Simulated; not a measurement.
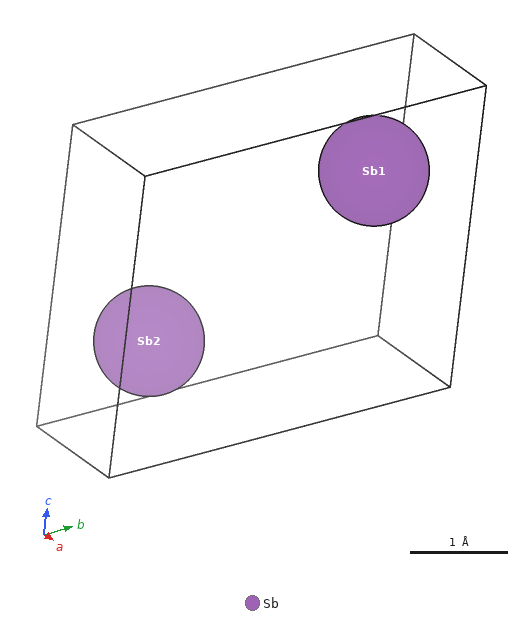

The structure as given in the input (ball-and-stick view of the reduced cell, seen slightly off an axis; atoms are numbered from 1 in the order of the input). An atom can appear more than once, as a periodic image. Near neighbours in the periodic cell (some may lie outside the picture): Sb has 6 Sb at 2.79 Å.

# Elastic-constant calculation of Sb (part 1 of 2)

The run: elastic-constant calculation of Sb (R-3m, 2 atoms in the cell). Method and program: DFT, LDA, PAW with the program's default frozen-core files, scalar-relativistic; elastic constants from stresses of strained cells, no spin polarisation.

The structure derives from an entry of the Crystallography Open Database. It belongs to a series of runs on one base structure; here: at 30 GPa, PAW files. Figures and captions count atoms from 1; the log counts them from 0 in places.

### Output
```
Warning: the atoms were moved onto the symmetric positions of the space group found under crystal.symmetry.tolerance 1.0e-5 (fractional; no operation is sought that the atoms, as they stand in a round, miss by more than twice it, and no atom is moved by as much as it), and the run uses the moved positions. Before a round's move an operation carried an atom to 1.56e-6 Å from where it should land, the largest such distance. Atom 0 (counting from 0) moved farthest, by 7.82e-7 Å; the longest move in fractions of the cell, of whichever atom, is 0.01 of the tolerance, in 1 round. To run the atoms as typed, lower crystal.symmetry.tolerance until the operations that they miss are no longer found, or set crystal.symmetry.detect: false (a key that needs symmetry detection or time reversal refuses this as the deck is read). The positions used, in the order of the run's atom list: position: [0.25, 0.25, 0.25]; position: [0.75, 0.75, 0.75]; The lattice was moved too: crystal.lattice keeps the space group found at crystal.symmetry.tolerance 1.0e-5 only nearly: the operation that it misses by the most changes a squared length by the fraction 2.70e-12. The run uses the lattice that is a stretch of the typed one, with no rotation, onto the one that keeps every operation to a double's rounding (on a very oblique basis the stretch itself rounds by more); the deck's lattice vector that moved farthest moved by 3.22e-12 Å. To run the lattice as typed, set crystal.symmetry.detect: false, as for the atoms. crystal.lattice made exact, in Å and degrees: [[1.9720925490011503, 1.1385881640310027, 3.233571888960587], [-1.9720925490011503, 1.1385881640310027, 3.233571888960587], [0.0, -2.277176328067005, 3.233571888958826]]. Pasted over the deck's crystal.lattice, beside positions in fractional coordinates, it runs the same cell (given as lengths and angles, that cell in the form's own orientation, a rigid turn of the misfit's size from the one run here, for which a checkpoint.post_process_only pass over this run's state can be refused: where this run relaxes nothing, give such a pass this deck's own crystal.lattice, as typed; behind a relaxation, as crystal.lattice, the state's own cell, identity.cell in its checkpoint.json), and a matrix so pasted ends this notice, except on a very skew basis of the lattice, where the rounding of the pasted numbers themselves can read as a misfit: the cell is then moved again, and that move is told again. The lattice as run is in this notice's lattice.as_run_ang field (Run.prep()["deck_notices"] in Python, the deck_notice line of an events file, deck_notices of dft run --dry-run=json, or deck_notices in record.json in the deck's checkpoint.write directory).
Engine: dft, aarch64-unknown-linux-gnu
Pseudopotentials: kind: paw
Pseudopotential: Sb, paw, valence charge 15, recommended cutoff 420 eV (normal), Sb.paw
Functional definition: SPW92
  exchange = slater_x
  correlation = pw_c
Crystal: 2 atoms, lattice volume = 43.564 Å³
Basis set: ecut = 420 eV, 869 PW (Γ)
Bands: 19, of which v1, the nominal top of the filled ones, is band 15 counted from 1 (14 counted from 0)
Symmetry: 24 space group operations
Space group: R-3m (ITA 166), of the structure as read, at distance tolerance 3.5e-5 Å
k-points: 288 of 2744
Non-local potential: Sb, projectors of the file, l = 0: 2, l = 1: 2, l = 2: 2, l = 3: 2
PAW form: soft (Blöchl's): semilocal exchange-correlation on the pseudo side does not see the compensation charge
PAW frozen core: Sb, regenerated for the run's functional, and the local potential with it (the file was generated under x = pbe(κ = 0.804, μ = 0.2195149727645171), c = pbe(β = 0.06672455060314922))
PAW one-centre angular grid: Sb, 590 points (default); XC on 64 Gauss nodes
Initial density: superposition of atomic densities (neutral atoms: chi_scale 0, normalization atom), corrected by the library's trained network
Initial wavefunctions: pseudopotential atomic-orbital guess
Functional: x = slater, c = lda
SCF iter   1: F=—  HF=-12670.669015 eV  |F-HF|=—  |Δ(HF+E_count)|=         —  Δρ=8.57e-3  dr2=1.39e-2  ethr=1.77e-3  ⟨swp⟩=5.6  Hψ=27435  notcnv=0
preconditioner: auto → Kerker (q_TF=auto, 2.564 Å⁻¹)  [metal: Δε(μ)=0.024 eV  Ē_g=25.808 eV  σ=0.080 eV  W_gap=0.07  n_scr=14 (ndim 8)  ℏωp=30.8 eV  f_vac=0.000  D(μ)=0.62/eV (n_scr^D=0)]
SCF iter   2: F=—  HF=-12670.664728 eV  |F-HF|=—  |Δ(HF+E_count)|=   4.29e-3  Δρ=4.47e-3  dr2=4.61e-3  ethr=4.64e-5  ⟨swp⟩=1.5  Hψ=8099  notcnv=0
SCF iter   3: F=—  HF=-12670.663018 eV  |F-HF|=—  |Δ(HF+E_count)|=   1.71e-3  Δρ=7.75e-4  dr2=3.88e-4  ethr=1.54e-5  ⟨swp⟩=2.0  Hψ=9523  notcnv=0
SCF iter   4: F=—  HF=-12670.662874 eV  |F-HF|=—  |Δ(HF+E_count)|=   1.44e-4  Δρ=1.83e-4  dr2=1.84e-5  ethr=1.29e-6  ⟨swp⟩=2.0  Hψ=6830  notcnv=0
SCF iter   5: F=—  HF=-12670.662867 eV  |F-HF|=—  |Δ(HF+E_count)|=   7.16e-6  Δρ=2.83e-5  dr2=3.16e-7  ethr=6.15e-8  ⟨swp⟩=3.0  Hψ=9973  notcnv=0
SCF iter   6: F=—  HF=-12670.662866 eV  |F-HF|=—  |Δ(HF+E_count)|=   5.58e-7  Δρ=6.11e-6  dr2=1.32e-8  ethr=1.05e-9  ⟨swp⟩=1.9  Hψ=6142  notcnv=0
SCF iter   7: F=—  HF=-12670.662866 eV  |F-HF|=—  |Δ(HF+E_count)|=   5.53e-9  Δρ=1.16e-6  dr2=3.23e-10  ethr=4.41e-11  ⟨swp⟩=2.1  Hψ=9339  notcnv=0
SCF iter   8: F=—  HF=-12670.662866 eV  |F-HF|=—  |Δ(HF+E_count)|=  1.91e-10  Δρ=1.32e-7  dr2=4.41e-12  ethr=1.08e-12  ⟨swp⟩=2.0  Hψ=9852  notcnv=0
SCF iter   9: F=-12670.662866 eV  HF=-12670.662866 eV  |F-HF|=7.28e-12  |Δ(HF+E_count)|=    0.00e0  Δρ=1.03e-8  dr2=2.19e-14  ethr=1.00e-12  ⟨swp⟩=3.1  Hψ=22295  notcnv=0
SCF 1 converged in 9 iterations: F = -12670.662866 eV  dr2 = 2.19e-14
  greatest PAW one-centre occupation: 0.998 electrons in one spin orbital (limit 2), on the Sb atom at site 1 (counted from 0), in its partial waves of l = 2
Crystal: 2 atoms, lattice volume = 43.346 Å³
Symmetry: 8 space group operations
k-points: 744 of 2744
Initial density: handed on by an earlier stage of this run
Initial wavefunctions: those handed on with the density
iter 1 solved again at ethr=1.29e-7 eV; its pass at ethr=3.10e-3 eV (dr2=3.88e-5 eV) is discarded
SCF iter   1: F=—  HF=-12670.621241 eV  |F-HF|=—  |Δ(HF+E_count)|=         —  Δρ=2.33e-4  dr2=1.85e-5  ethr=1.29e-7  ⟨swp⟩=3.0  Hψ=83915  notcnv=0
preconditioner: auto → Kerker (q_TF=auto, 2.566 Å⁻¹)  [metal: Δε(μ)=0.004 eV  Ē_g=25.856 eV  σ=0.080 eV  W_gap=0.01  n_scr=14 (ndim 8)  ℏωp=30.9 eV  f_vac=0.000  D(μ)=0.61/eV (n_scr^D=0)]
SCF iter   2: F=—  HF=-12670.621240 eV  |F-HF|=—  |Δ(HF+E_count)|=   6.88e-7  Δρ=1.53e-4  dr2=8.69e-6  ethr=6.15e-8  ⟨swp⟩=1.0  Hψ=14136  notcnv=0
SCF iter   3: F=—  HF=-12670.621240 eV  |F-HF|=—  |Δ(HF+E_count)|=   4.32e-7  Δρ=1.91e-5  dr2=2.06e-7  ethr=2.90e-8  ⟨swp⟩=1.1  Hψ=14255  notcnv=0
SCF iter   4: F=—  HF=-12670.621240 eV  |F-HF|=—  |Δ(HF+E_count)|=   1.37e-7  Δρ=5.41e-6  dr2=7.44e-9  ethr=6.85e-10  ⟨swp⟩=2.7  Hψ=25533  notcnv=0
SCF iter   5: F=—  HF=-12670.621240 eV  |F-HF|=—  |Δ(HF+E_count)|=   2.52e-9  Δρ=1.44e-6  dr2=1.03e-9  ethr=2.48e-11  ⟨swp⟩=2.0  Hψ=25217  notcnv=0
SCF iter   6: F=—  HF=-12670.621240 eV  |F-HF|=—  |Δ(HF+E_count)|=  2.49e-10  Δρ=3.06e-7  dr2=2.44e-11  ethr=3.44e-12  ⟨swp⟩=2.8  Hψ=25535  notcnv=0
SCF iter   7: F=—  HF=-12670.621240 eV  |F-HF|=—  |Δ(HF+E_count)|=  5.46e-12  Δρ=6.35e-8  dr2=1.24e-12  ethr=8.14e-14 (applied; sched 1.00e-12)  ⟨swp⟩=1.1  Hψ=14445  notcnv=0
SCF iter   8: F=-12670.621240 eV  HF=-12670.621240 eV  |F-HF|=3.64e-12  |Δ(HF+E_count)|=  3.64e-12  Δρ=1.16e-8  dr2=4.46e-14  ethr=1.00e-12  ⟨swp⟩=4.8  Hψ=52123  notcnv=0
SCF 2 converged in 8 iterations: F = -12670.621240 eV  dr2 = 4.46e-14
Crystal: 2 atoms, lattice volume = 43.782 Å³
iter 1 solved again at ethr=5.33e-11 eV; its pass at ethr=3.10e-3 eV (dr2=1.60e-8 eV) is discarded
SCF iter   1: F=—  HF=-12670.702784 eV  |F-HF|=—  |Δ(HF+E_count)|=         —  Δρ=5.81e-6  dr2=1.63e-8  ethr=5.33e-11  ⟨swp⟩=3.0  Hψ=83448  notcnv=0
preconditioner: auto → Kerker (q_TF=auto, 2.562 Å⁻¹)  [metal: Δε(μ)=0.001 eV  Ē_g=25.805 eV  σ=0.080 eV  W_gap=0.00  n_scr=14 (ndim 8)  ℏωp=30.7 eV  f_vac=0.000  D(μ)=0.63/eV (n_scr^D=0)]
SCF iter   2: F=—  HF=-12670.702784 eV  |F-HF|=—  |Δ(HF+E_count)|=   2.99e-9  Δρ=3.87e-6  dr2=7.42e-9  ethr=5.33e-11  ⟨swp⟩=1.0  Hψ=14136  notcnv=0
SCF iter   3: F=—  HF=-12670.702784 eV  |F-HF|=—  |Δ(HF+E_count)|=   2.14e-9  Δρ=4.63e-7  dr2=8.50e-11  ethr=2.47e-11  ⟨swp⟩=2.0  Hψ=17775  notcnv=0
SCF iter   4: F=—  HF=-12670.702784 eV  |F-HF|=—  |Δ(HF+E_count)|=  1.82e-12  Δρ=1.86e-7  dr2=1.20e-11  ethr=2.83e-13 (applied; sched 1.00e-12)  ⟨swp⟩=2.2  Hψ=19401  notcnv=0
SCF iter   5: F=—  HF=-12670.702784 eV  |F-HF|=—  |Δ(HF+E_count)|=  1.82e-12  Δρ=3.54e-8  dr2=5.26e-13  ethr=4.01e-14 (applied; sched 1.00e-12)  ⟨swp⟩=1.0  Hψ=14176  notcnv=0
SCF iter   6: F=-12670.702784 eV  HF=-12670.702784 eV  |F-HF|=1.82e-12  |Δ(HF+E_count)|=  1.82e-12  Δρ=5.18e-9  dr2=1.04e-14  ethr=1.00e-12  ⟨swp⟩=4.2  Hψ=43584  notcnv=0
SCF 3 converged in 6 iterations: F = -12670.702784 eV  dr2 = 1.04e-14
iter 1 solved again at ethr=1.32e-7 eV; its pass at ethr=3.10e-3 eV (dr2=3.95e-5 eV) is discarded
SCF iter   1: F=—  HF=-12670.621478 eV  |F-HF|=—  |Δ(HF+E_count)|=         —  Δρ=2.26e-4  dr2=1.72e-5  ethr=1.32e-7  ⟨swp⟩=3.0  Hψ=32452  notcnv=0
preconditioner: auto → Kerker (q_TF=auto, 2.566 Å⁻¹)  [metal: Δε(μ)=0.056 eV  Ē_g=25.855 eV  σ=0.080 eV  W_gap=0.17  n_scr=14 (ndim 8)  ℏωp=30.9 eV  f_vac=0.000  D(μ)=0.60/eV (n_scr^D=0)]
SCF iter   2: F=—  HF=-12670.621477 eV  |F-HF|=—  |Δ(HF+E_count)|=   7.25e-7  Δρ=1.49e-4  dr2=8.27e-6  ethr=5.75e-8  ⟨swp⟩=1.0  Hψ=5472  notcnv=0
SCF iter   3: F=—  HF=-12670.621476 eV  |F-HF|=—  |Δ(HF+E_count)|=   8.63e-7  Δρ=1.88e-5  dr2=1.94e-7  ethr=2.76e-8  ⟨swp⟩=1.0  Hψ=5472  notcnv=0
SCF iter   4: F=—  HF=-12670.621476 eV  |F-HF|=—  |Δ(HF+E_count)|=   3.43e-7  Δρ=5.28e-6  dr2=6.78e-9  ethr=6.47e-10  ⟨swp⟩=2.5  Hψ=9602  notcnv=0
SCF iter   5: F=—  HF=-12670.621476 eV  |F-HF|=—  |Δ(HF+E_count)|=   2.35e-9  Δρ=1.41e-6  dr2=9.40e-10  ethr=2.26e-11  ⟨swp⟩=2.0  Hψ=9732  notcnv=0
SCF iter   6: F=—  HF=-12670.621476 eV  |F-HF|=—  |Δ(HF+E_count)|=  2.11e-10  Δρ=3.07e-7  dr2=2.46e-11  ethr=3.13e-12  ⟨swp⟩=2.7  Hψ=9722  notcnv=0
SCF iter   7: F=—  HF=-12670.621476 eV  |F-HF|=—  |Δ(HF+E_count)|=  1.46e-11  Δρ=6.30e-8  dr2=1.21e-12  ethr=8.20e-14 (applied; sched 1.00e-12)  ⟨swp⟩=1.1  Hψ=5487  notcnv=0
SCF iter   8: F=-12670.621476 eV  HF=-12670.621476 eV  |F-HF|=3.64e-12  |Δ(HF+E_count)|=  7.28e-12  Δρ=1.14e-8  dr2=4.01e-14  ethr=1.00e-12  ⟨swp⟩=4.8  Hψ=20183  notcnv=0
SCF 4 converged in 8 iterations: F = -12670.621476 eV  dr2 = 4.01e-14
Basis set: ecut = 420 eV, 875 PW (Γ)
iter 1 solved again at ethr=2.07e-11 eV; its pass at ethr=3.10e-3 eV (dr2=6.22e-9 eV) is discarded
```

The LDA elastic-constant run behind this (2 atoms in its input) took 2.7 min of wall time on one thread of Arm Neoverse V1, with a peak memory of 0.77 GiB. The host was shared, and the program was a development build.
